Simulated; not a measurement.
# HfHg4: from a guess to a relaxed structure, part 2 of 3

The task: take a trial cell of HfHg4 to zero force and stress.

DFT PBE, scalar-relativistic, plane waves, PAW. The steps go on from the part before.

### 3 Rough relaxation on the coarse mesh

File input.yaml:

```yaml
crystal:
  lattice:
    - [-3.14943892, 3.14943892, 3.14943892]
    - [3.14943892, -3.14943892, 3.14943892]
    - [3.14943892, 3.14943892, -3.14943892]
  atoms:
    - { symbol: Hf, position: [0.0, 0.0, 0.0] }
    - { symbol: Hg, position: [0.0, 0.0, 0.5] }
    - { symbol: Hg, position: [0.0, 0.5, 0.0] }
    - { symbol: Hg, position: [0.5, 0.0, 0.0] }
    - { symbol: Hg, position: [0.5, 0.5, 0.5] }
basis:
  ecutwfc: 420
kpoints:
  mp_grid: { grid: [4, 4, 4] }
hamiltonian:
  xc: pbe
scf:
  occupations: { method: gaussian, width: 0.1 }
  lower_state_search: "off"
output:
  forces: true
  stress: true
  eigenvalues: true
relax:
  adjacent_minimum: "off"
  f_tol: 0.04
  max_steps: 70
  cell: { stress_tol: 0.4 }
```

The run is started by

```sh
dft run input.yaml --threads 1 --pin off --max-ram 2048MiB --backend cpu --events-out ev --progress --plain --runs-dir out
```

Log:

```text
Warning: RAYON_NUM_THREADS=1 ignored (pool sized by the plan → 1); use --threads N
Engine: dft, aarch64-unknown-linux-gnu
Pseudopotentials: kind: paw
Pseudopotential: Hf, paw, valence charge 26, recommended cutoff 420 eV (normal), Hf.paw
Pseudopotential: Hg, paw, valence charge 20, recommended cutoff 420 eV (normal), Hg.paw
Functional definition: PBE
  parameter kappa = 0.804
  parameter beta = 0.06672455060314922
  exchange = pbe_x(kappa = kappa, mu = beta*pi^2/3)
  correlation = pbe_c(beta = beta)
Crystal: 5 atoms, lattice volume = 124.957 Å³
Basis set: ecut = 420 eV, 2491 PW (Γ), exchange–correlation on 80×80×80 points (8 copies of the dense FFT grid, shifted against one another)
Bands: 64, of which v1, the nominal top of the filled ones, is band 53 counted from 1 (52 counted from 0)
Symmetry: 48 space group operations
Space group: Im-3m (ITA 229), of the structure as read, at distance tolerance 5.0e-5 Å
k-points: 8 of 64
Non-local potential: Hf, projectors of the file, l = 0: 3, l = 1: 2, l = 2: 2, l = 3: 3
Non-local potential: Hg, projectors of the file, l = 0: 3, l = 1: 2, l = 2: 2, l = 3: 1
PAW form: soft (Blöchl's): semilocal exchange-correlation on the pseudo side does not see the compensation charge
PAW one-centre angular grid: Hf, 590 points (default); XC on 64 Gauss nodes
PAW one-centre angular grid: Hg, 590 points (default); XC on 64 Gauss nodes
Initial density: superposition of atomic densities (neutral atoms: chi_scale 0, normalization atom), corrected by the library's trained network
Initial wavefunctions: pseudopotential atomic-orbital guess
Functional: x = pbe(κ = 0.804, μ = 0.2195149727645171), c = pbe(β = 0.06672455060314922)
SCF iter   1: F=—  HF=-70973.090619 eV  |F-HF|=—  |Δ(HF+E_count)|=         —  Δρ=2.15e-3  dr2=1.11e-2  ethr=1.77e-3  ⟨swp⟩=5.8  Hψ=1653  notcnv=0  defer=6
preconditioner: auto → LDOS  [insulator: Δε(μ)=0.245 eV  Ē_g=11.674 eV  σ=0.100 eV  W_gap=0.81  n_scr=42 (ndim 8)  ℏωp=27.0 eV  f_vac=0.098  D(μ)=2.19/eV (n_scr^D=12)  ε∞_Penn≈6.3  β→1.0]
SCF iter   2: F=—  HF=-70973.090099 eV  |F-HF|=—  |Δ(HF+E_count)|=   5.19e-4  Δρ=8.62e-4  dr2=9.53e-4  ethr=1.04e-5  ⟨swp⟩=2.0  Hψ=801  notcnv=0  defer=13
SCF iter   3: F=—  HF=-70973.090085 eV  |F-HF|=—  |Δ(HF+E_count)|=   1.49e-5  Δρ=5.61e-4  dr2=3.72e-4  ethr=8.99e-7  ⟨swp⟩=2.0  Hψ=874  notcnv=0  defer=13
SCF iter   4: F=—  HF=-70973.089954 eV  |F-HF|=—  |Δ(HF+E_count)|=   1.30e-4  Δρ=6.90e-5  dr2=3.78e-6  ethr=3.51e-7  ⟨swp⟩=2.1  Hψ=793  notcnv=0  defer=13
SCF iter   5: F=—  HF=-70973.089958 eV  |F-HF|=—  |Δ(HF+E_count)|=   3.43e-6  Δρ=1.86e-5  dr2=3.69e-7  ethr=3.57e-9  ⟨swp⟩=2.0  Hψ=781  notcnv=0  defer=13
SCF iter   6: F=-70973.089958 eV  HF=-70973.089958 eV  |F-HF|=5.21e-8  |Δ(HF+E_count)|=   2.27e-7  Δρ=7.91e-6  dr2=4.08e-8  ethr=9.43e-11  ⟨swp⟩=9.1  Hψ=2114  notcnv=0
SCF 1 converged in 6 iterations: F = -70973.089958 eV  dr2 = 4.08e-8
relax step   1: F+E_penalty+E_count = -70973.08995759 eV  Δ(F+E_penalty+E_count) = +0.000e0 eV  max|allowed force component| = 1.220e-28 eV/Å  Δτ_max = 0.0000 Å  P = +12.968 GPa  Ω = 124.957 Å³  (6 SCF iters, dr2 threshold 1.00e-7 eV, accepted)
Crystal: 5 atoms, lattice volume = 144.137 Å³
Basis set: ecut = 420 eV, 2779 PW (Γ), exchange–correlation on 80×80×80 points (8 copies of the dense FFT grid, shifted against one another)
Initial density: handed on by an earlier stage of this run
Initial wavefunctions: those handed on with the density
iter 1 solved again at ethr=1.36e-3 eV; its pass at ethr=3.10e-3 eV (dr2=1.44e0 eV) is discarded
SCF iter   1: F=—  HF=-70974.265167 eV  |F-HF|=—  |Δ(HF+E_count)|=         —  Δρ=1.77e-2  dr2=1.45e0  ethr=1.36e-3  ⟨swp⟩=1.9  Hψ=2776  notcnv=0
preconditioner: auto → LDOS  [metal: Δε(μ)=0.036 eV  Ē_g=11.151 eV  σ=0.100 eV  W_gap=0.19  n_scr=42 (ndim 8)  ℏωp=25.1 eV  f_vac=0.145  D(μ)=6.94/eV (n_scr^D=54)  β→1.0]
SCF iter   2: F=—  HF=-70974.008031 eV  |F-HF|=—  |Δ(HF+E_count)|=   2.57e-1  Δρ=1.43e-2  dr2=3.64e-1  ethr=1.36e-3  ⟨swp⟩=2.6  Hψ=823  notcnv=0
SCF iter   3: F=—  HF=-70973.956003 eV  |F-HF|=—  |Δ(HF+E_count)|=   5.20e-2  Δρ=7.33e-3  dr2=1.12e-1  ethr=3.43e-4  ⟨swp⟩=2.0  Hψ=945  notcnv=0  defer=31
SCF iter   4: F=—  HF=-70973.931446 eV  |F-HF|=—  |Δ(HF+E_count)|=   2.46e-2  Δρ=2.19e-3  dr2=8.68e-3  ethr=1.06e-4  ⟨swp⟩=2.0  Hψ=749  notcnv=0  defer=31
SCF iter   5: F=—  HF=-70973.932247 eV  |F-HF|=—  |Δ(HF+E_count)|=   8.01e-4  Δρ=3.87e-4  dr2=2.19e-4  ethr=8.19e-6  ⟨swp⟩=2.1  Hψ=916  notcnv=0  defer=32
SCF iter   6: F=—  HF=-70973.932091 eV  |F-HF|=—  |Δ(HF+E_count)|=   1.55e-4  Δρ=1.49e-4  dr2=1.95e-5  ethr=2.07e-7  ⟨swp⟩=2.2  Hψ=874  notcnv=0  defer=32
SCF iter   7: F=—  HF=-70973.932085 eV  |F-HF|=—  |Δ(HF+E_count)|=   6.57e-6  Δρ=4.48e-5  dr2=1.99e-6  ethr=1.84e-8  ⟨swp⟩=2.0  Hψ=825  notcnv=0  defer=32
SCF iter   8: F=-70973.932086 eV  HF=-70973.932086 eV  |F-HF|=8.31e-9  |Δ(HF+E_count)|=   1.27e-6  Δρ=7.57e-6  dr2=5.37e-8  ethr=4.72e-10  ⟨swp⟩=10.5  Hψ=2561  notcnv=0
SCF 2 converged in 8 iterations: F = -70973.932086 eV  dr2 = 5.37e-8
relax step   2: F+E_penalty+E_count = -70973.93208597 eV  Δ(F+E_penalty+E_count) = -8.421e-1 eV  max|allowed force component| = 3.408e-29 eV/Å  Δτ_max = 0.0000 Å  P = +2.551 GPa  Ω = 144.137 Å³  energy of the carried Pulay correction = -5.562e-3 eV  (8 SCF iters, dr2 threshold 5.00e-7 eV, accepted)
Crystal: 5 atoms, lattice volume = 149.757 Å³
Basis set: ecut = 420 eV, 2899 PW (Γ), exchange–correlation on 80×80×80 points (8 copies of the dense FFT grid, shifted against one another)
iter 1 solved again at ethr=7.33e-5 eV; its pass at ethr=3.10e-3 eV (dr2=7.77e-2 eV) is discarded
SCF iter   1: F=—  HF=-70974.006520 eV  |F-HF|=—  |Δ(HF+E_count)|=         —  Δρ=4.10e-3  dr2=7.83e-2  ethr=7.33e-5  ⟨swp⟩=1.9  Hψ=2397  notcnv=0
preconditioner: auto → LDOS  [insulator: Δε(μ)=0.223 eV  Ē_g=10.920 eV  σ=0.100 eV  W_gap=0.76  n_scr=42 (ndim 8)  ℏωp=24.7 eV  f_vac=0.154  D(μ)=2.17/eV (n_scr^D=12)  ε∞_Penn≈6.1  β→1.0]
SCF iter   2: F=—  HF=-70973.992803 eV  |F-HF|=—  |Δ(HF+E_count)|=   1.37e-2  Δρ=3.67e-3  dr2=2.13e-2  ethr=7.33e-5  ⟨swp⟩=2.0  Hψ=804  notcnv=0
SCF iter   3: F=—  HF=-70973.987950 eV  |F-HF|=—  |Δ(HF+E_count)|=   4.85e-3  Δρ=1.29e-3  dr2=3.23e-3  ethr=2.01e-5  ⟨swp⟩=2.0  Hψ=969  notcnv=0
SCF iter   4: F=—  HF=-70973.987051 eV  |F-HF|=—  |Δ(HF+E_count)|=   8.99e-4  Δρ=3.22e-4  dr2=2.29e-4  ethr=3.04e-6  ⟨swp⟩=2.0  Hψ=776  notcnv=0
SCF iter   5: F=—  HF=-70973.987086 eV  |F-HF|=—  |Δ(HF+E_count)|=   3.42e-5  Δρ=9.02e-5  dr2=1.69e-5  ethr=2.16e-7  ⟨swp⟩=2.0  Hψ=858  notcnv=0
SCF iter   6: F=—  HF=-70973.987077 eV  |F-HF|=—  |Δ(HF+E_count)|=   8.47e-6  Δρ=2.87e-5  dr2=5.73e-7  ethr=1.60e-8  ⟨swp⟩=2.0  Hψ=858  notcnv=0
SCF iter   7: F=-70973.987077 eV  HF=-70973.987077 eV  |F-HF|=3.99e-8  |Δ(HF+E_count)|=   3.72e-7  Δρ=6.98e-6  dr2=4.37e-8  ethr=4.72e-10  ⟨swp⟩=9.4  Hψ=2404  notcnv=0
SCF 3 converged in 7 iterations: F = -70973.987077 eV  dr2 = 4.37e-8
relax step   3: F+E_penalty+E_count = -70973.98707748 eV  Δ(F+E_penalty+E_count) = -5.499e-2 eV  max|allowed force component| = 1.220e-28 eV/Å  Δτ_max = 0.0000 Å  P = +0.733 GPa  Ω = 149.757 Å³  energy of the carried Pulay correction = -7.045e-3 eV  (7 SCF iters, dr2 threshold 5.00e-7 eV, accepted)
Crystal: 5 atoms, lattice volume = 152.531 Å³
Basis set: ecut = 420 eV, 3043 PW (Γ), exchange–correlation on 80×80×80 points (8 copies of the dense FFT grid, shifted against one another)
iter 1 solved again at ethr=1.64e-5 eV; its pass at ethr=3.10e-3 eV (dr2=1.73e-2 eV) is discarded
SCF iter   1: F=—  HF=-70973.996576 eV  |F-HF|=—  |Δ(HF+E_count)|=         —  Δρ=1.91e-3  dr2=1.75e-2  ethr=1.64e-5  ⟨swp⟩=2.0  Hψ=2212  notcnv=0
preconditioner: auto → LDOS  [insulator: Δε(μ)=0.196 eV  Ē_g=10.837 eV  σ=0.100 eV  W_gap=0.74  n_scr=42 (ndim 8)  ℏωp=24.4 eV  f_vac=0.159  D(μ)=2.21/eV (n_scr^D=12)  ε∞_Penn≈6.1  β→1.0]
SCF iter   2: F=—  HF=-70973.993502 eV  |F-HF|=—  |Δ(HF+E_count)|=   3.07e-3  Δρ=1.69e-3  dr2=4.66e-3  ethr=1.64e-5  ⟨swp⟩=2.0  Hψ=719  notcnv=0
SCF iter   3: F=—  HF=-70973.992483 eV  |F-HF|=—  |Δ(HF+E_count)|=   1.02e-3  Δρ=6.00e-4  dr2=6.90e-4  ethr=4.39e-6  ⟨swp⟩=2.0  Hψ=875  notcnv=0
SCF iter   4: F=—  HF=-70973.992318 eV  |F-HF|=—  |Δ(HF+E_count)|=   1.65e-4  Δρ=1.51e-4  dr2=5.56e-5  ethr=6.51e-7  ⟨swp⟩=2.1  Hψ=835  notcnv=0
SCF iter   5: F=—  HF=-70973.992304 eV  |F-HF|=—  |Δ(HF+E_count)|=   1.36e-5  Δρ=2.38e-5  dr2=1.13e-6  ethr=5.25e-8  ⟨swp⟩=2.0  Hψ=797  notcnv=0
SCF iter   6: F=-70973.992304 eV  HF=-70973.992305 eV  |F-HF|=4.43e-7  |Δ(HF+E_count)|=   9.75e-8  Δρ=1.04e-5  dr2=1.19e-7  ethr=4.72e-10  ⟨swp⟩=8.4  Hψ=2327  notcnv=0
SCF 4 converged in 6 iterations: F = -70973.992304 eV  dr2 = 1.19e-7
relax step   4: F+E_penalty+E_count = -70973.99230411 eV  Δ(F+E_penalty+E_count) = -5.227e-3 eV  max|allowed force component| = 2.693e-29 eV/Å  Δτ_max = 0.0000 Å  P = -0.035 GPa  Ω = 152.531 Å³  energy of the carried Pulay correction = -7.756e-3 eV  (6 SCF iters, dr2 threshold 5.00e-7 eV, accepted)
Initial wavefunctions: pseudopotential atomic-orbital guess (no wavefunctions were taken with the density)
iter 1 solved again at ethr=3.83e-8 eV; its pass at ethr=3.10e-3 eV (dr2=4.06e-5 eV) is discarded
SCF iter   1: F=—  HF=-70973.981544 eV  |F-HF|=—  |Δ(HF+E_count)|=         —  Δρ=6.66e-4  dr2=4.21e-5  ethr=3.83e-8  ⟨swp⟩=3.5  Hψ=3027  notcnv=0
preconditioner: auto → LDOS  [insulator: Δε(μ)=0.173 eV  Ē_g=10.826 eV  σ=0.100 eV  W_gap=0.71  n_scr=42 (ndim 8)  ℏωp=24.4 eV  f_vac=0.159  D(μ)=2.31/eV (n_scr^D=12)  ε∞_Penn≈6.1  β→1.0]
SCF iter   2: F=—  HF=-70973.999147 eV  |F-HF|=—  |Δ(HF+E_count)|=   1.76e-2  Δρ=8.91e-5  dr2=3.21e-5  ethr=3.83e-8  ⟨swp⟩=3.0  Hψ=833  notcnv=0
SCF iter   3: F=—  HF=-70973.999116 eV  |F-HF|=—  |Δ(HF+E_count)|=   3.06e-5  Δρ=5.17e-5  dr2=3.34e-6  ethr=3.03e-8  ⟨swp⟩=2.0  Hψ=777  notcnv=0
SCF iter   4: F=—  HF=-70973.999156 eV  |F-HF|=—  |Δ(HF+E_count)|=   3.98e-5  Δρ=2.68e-5  dr2=1.23e-6  ethr=3.15e-9  ⟨swp⟩=2.0  Hψ=897  notcnv=0
SCF iter   5: F=—  HF=-70973.999162 eV  |F-HF|=—  |Δ(HF+E_count)|=   6.20e-6  Δρ=9.82e-6  dr2=1.56e-7  ethr=1.16e-9  ⟨swp⟩=2.0  Hψ=794  notcnv=0
SCF iter   6: F=—  HF=-70973.999162 eV  |F-HF|=—  |Δ(HF+E_count)|=   3.68e-7  Δρ=1.55e-6  dr2=5.10e-9  ethr=1.47e-10  ⟨swp⟩=2.0  Hψ=774  notcnv=0
SCF iter   7: F=-70973.999162 eV  HF=-70973.999162 eV  |F-HF|=6.11e-10  |Δ(HF+E_count)|=   1.05e-9  Δρ=6.30e-7  dr2=1.00e-9  ethr=3.02e-12  ⟨swp⟩=4.2  Hψ=1683  notcnv=0
SCF 5 converged in 7 iterations: F = -70973.999162 eV  dr2 = 1.00e-9
relax step   5: F+E_penalty+E_count = -70973.99916228 eV  Δ(F+E_penalty+E_count) = -6.858e-3 eV  max|allowed force component| = 3.471e-29 eV/Å  Δτ_max = 0.0000 Å  P = +0.011 GPa  Ω = 152.531 Å³  stress off target by 1.11e-2 GPa  SCF on the basis re-selected at this cell (its energy is not comparable with the rows above)  (7 SCF iters)
basis re-selected at this cell: Δ(F+E_penalty+E_count) = -6.858e-3 eV, ΔP = +0.046 GPa vs the last step (what re-selecting the basis moved, of the pressure what is left beyond the Pulay correction that the steps carried, after the strain that the cell walked since its last selection, with what the two solves' SCF thresholds leave and, on support functions, any second-order correction that the steps lacked; it is no measure of the basis error at this ecutwfc). This SCF's stress stands 1.11e-2 GPa from its target on what of the cell is left free (relax.cell.stress_tol is 4.00e-1 GPa) and its largest allowed force component is 3.47e-29 eV/Å (relax.f_tol is 4.00e-2 eV/Å): within both
SCF converged after 7 iterations
Free energy (F): -70973.999162 eV
Harris-Foulkes:  -70973.999162 eV  (|F-HF|=6.11e-10)
Internal energy: -70973.987626 eV  (E = F + TS)
E sigma→0 (E₀):  -70973.993394 eV
Entropy (-TS):   -0.011536 eV (-2.307 meV/atom)
Fermi energy:    11.350928 eV
--- Per-component energies (eV) ---
  E_band       = -2046.441294
  E_kinetic    = 2839.641532
  E_local      = -19417.056918  (includes V_loc(G=0)·N_el)
  E_nonlocal   = -959.553775
  E_hartree    = 8575.159218
  E_xc         = -1181.800373
  E_vxc        = -1315.057660  (∫ρ·V_xc dr)
  E_paw        = -46704.581866  (= ΣΔE_a)
  E_vpaw       = -344.738886  (= ΣTr[D̂ρ^β])
  E_aug_tail   = 0.003707  (compensation charges beyond the density's cutoff)
  E_ewald      = -14125.799151
  E_smearing   = -0.011536  (= −TS)
  E_closure    = 0.000000  (closes the sum)
  Σ components = -70973.999162   (vs F -70973.999162, Δ=0.00e0)
--- Forces (eV/Å), atoms counted from 1 ---
  atom   1  Hf    -0.00000000     0.00000000     0.00000000
  atom   2  Hg     0.00000000    -0.00000000    -0.00000000
  atom   3  Hg     0.00000000    -0.00000000     0.00000000
  atom   4  Hg     0.00000000    -0.00000000    -0.00000000
  atom   5  Hg     0.00000000    -0.00000000     0.00000000
  max |Σ_I F_I| component: 1.24e-28 eV/Å
--- Stress (GPa, compression-positive) ---
        0.011077       0.000000      -0.000000
        0.000000       0.011077      -0.000000
        0.000000      -0.000000       0.011077
  P = ⅓ Tr σ = 0.0111 GPa (0.111 kbar)
--- Band table (eV; the first three rows and the last of 8) ---
  k-point 0: bands = ["-103.6621", "-103.6618", "-103.6618", "-103.6618", "-52.1849", "-52.1849", "-52.1849", "-52.1770", "-52.0507", "-52.0507", "-52.0507", "-52.0445", "-52.0445", "-52.0445", "-52.0403", "-52.0403", "-51.4319", "-20.0824", "-20.0824", "-20.0824", "-1.4110", "-1.4110", "-1.4110", "-1.3944", "-1.3944", "-1.3944", "-1.3783", "2.9328", "3.6597", "3.6597", "3.7764", "3.7764", "3.7764", "4.1217", "4.1217", "4.3399", "4.3440", "4.3440", "4.3440", "4.6670", "4.6670", "4.6670", "4.8965", "4.8965", "4.8965", "5.2289", "5.2289", "5.2289", "8.9849", "8.9849", "8.9849", "11.5714", "11.5714", "11.5714", "12.5888", "12.5888", "12.5888", "13.0098", "13.0098", "15.8054", "15.8054", "15.8054", "16.0759", "18.0119"]
  k-point 1: bands = ["-103.6621", "-103.6618", "-103.6618", "-103.6618", "-52.1861", "-52.1849", "-52.1837", "-52.1781", "-52.0500", "-52.0500", "-52.0491", "-52.0452", "-52.0452", "-52.0439", "-52.0418", "-52.0409", "-51.4305", "-20.0867", "-20.0846", "-20.0825", "-1.4128", "-1.4121", "-1.4113", "-1.3954", "-1.3950", "-1.3947", "-1.3811", "3.2196", "3.7622", "3.8273", "3.8289", "3.9138", "3.9774", "4.2221", "4.2240", "4.2895", "4.3666", "4.4183", "4.5672", "4.6208", "4.6529", "4.6757", "4.8200", "4.8613", "4.8626", "4.9632", "5.0835", "5.0948", "7.8124", "8.4282", "8.7395", "10.5740", "11.6361", "11.6525", "12.1181", "12.2695", "13.6578", "14.0190", "14.0902", "15.6410", "15.8372", "15.8557", "16.8712", "17.3692"]
  k-point 2: bands = ["-103.6620", "-103.6620", "-103.6618", "-103.6618", "-52.1873", "-52.1848", "-52.1809", "-52.1809", "-52.0491", "-52.0491", "-52.0462", "-52.0461", "-52.0455", "-52.0455", "-52.0424", "-52.0424", "-51.4291", "-20.0911", "-20.0868", "-20.0826", "-1.4145", "-1.4132", "-1.4115", "-1.3965", "-1.3957", "-1.3950", "-1.3837", "3.4593", "3.9125", "3.9567", "4.0735", "4.1807", "4.2194", "4.2642", "4.3254", "4.3999", "4.4548", "4.4604", "4.4895", "4.5160", "4.5311", "4.6549", "4.6993", "4.8143", "4.8218", "4.8352", "4.9020", "5.6934", "6.0475", "8.0411", "8.5576", "9.8771", "11.4760", "11.6529", "12.0388", "12.1527", "14.4416", "14.7737", "15.0002", "15.3267", "16.4667", "16.5992", "16.6525", "17.2964"]
  k-point 7: bands = ["-103.6620", "-103.6620", "-103.6620", "-103.6616", "-52.1936", "-52.1810", "-52.1810", "-52.1810", "-52.0514", "-52.0514", "-52.0468", "-52.0468", "-52.0468", "-52.0410", "-52.0410", "-52.0410", "-51.4264", "-20.0913", "-20.0913", "-20.0913", "-1.4149", "-1.4149", "-1.4149", "-1.3972", "-1.3972", "-1.3972", "-1.3895", "3.8912", "3.8912", "3.8912", "3.8952", "3.8952", "3.8952", "4.2948", "4.2948", "4.2948", "4.4715", "4.4715", "4.4715", "4.6454", "4.6454", "4.6454", "4.6489", "4.9568", "4.9568", "5.2580", "5.2580", "7.4187", "7.4187", "7.4187", "7.7890", "9.5151", "9.5151", "10.8325", "10.8325", "10.8325", "12.1242", "14.0746", "14.0746", "16.9090", "16.9090", "16.9090", "19.1833", "19.5507"]
--- Relaxed structure (4 steps of the walk, 4 accepted, 1 SCFs on fresh bases) ---
  F+E_penalty+E_count = -70973.99916228 eV   max|allowed force component| = 3.471e-29 eV/Å   (the final SCF, on the basis selected at the relaxed cell)
  cell:  # Å, volume = 152.5310 Å³
    - [-3.365886130534065, 3.365886130534065, 3.365886130534065]
    - [3.365886130534065, -3.365886130534065, 3.365886130534065]
    - [3.365886130534065, 3.365886130534065, -3.365886130534065]
  atoms:
    - { symbol: Hf, position: [2.75181864766714e-35, 4.188879497003386e-34, 2.3441418109752e-34] }
    - { symbol: Hg, position: [0.0, 0.0, 0.5] }
    - { symbol: Hg, position: [0.0, 0.5, 0.0] }
    - { symbol: Hg, position: [0.5, 0.0, 0.0] }
    - { symbol: Hg, position: [0.5, 0.5, 0.5] }
```

It took 24 s on 1 thread of Arm Neoverse V1, shared host; peak memory 0.43 GiB.

The steps of the relaxation:

```csv
step,energy from step 1 (eV/cell),largest force component (eV/Å),pressure (GPa),volume (Å³)
1,0.0000,0.0000,12.97,124.96
2,-0.8421,0.0000,2.55,144.14
3,-0.8971,0.0000,0.73,149.76
4,-0.9023,0.0000,-0.03,152.53
5,-0.9092,0.0000,0.01,152.53
```

Step 1 is the start. Step 5 repeats the geometry before it on a plane-wave basis chosen anew for that cell, so its energy need not be comparable with the rows above.

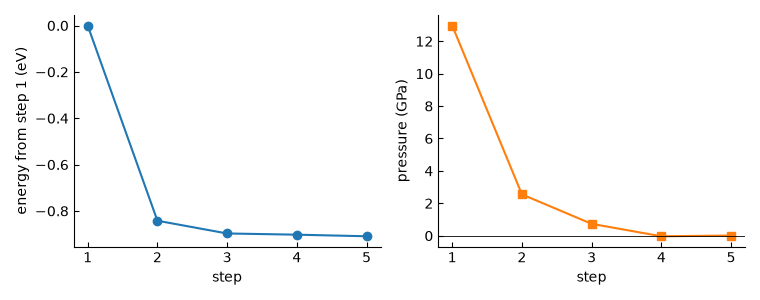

Energy and pressure along the relaxation.

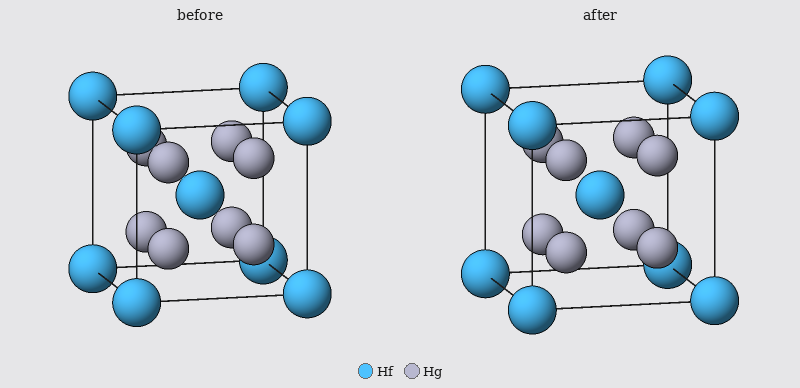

The structure before (left) and after (right) the relaxation, drawn at the same scale.

Lengths and angles in the start's conventional setting:

|  | before | after | change |
| --- | --- | --- | --- |
| a (Å) | 6.299 | 6.732 | +6.9 % |
| b (Å) | 6.299 | 6.732 | +6.9 % |
| c (Å) | 6.299 | 6.732 | +6.9 % |
| volume (Å³/atom) | 24.99 | 30.51 | +22.1 % |
| shortest distance (Å) | 2.727 | 2.915 | +6.9 % |
| space group (0.01 Å) | Im-3m | Im-3m | same |

Forces and stress were held to the start's 48 operations: a distortion of lower symmetry was not tested.

[end of part 2 of 3]
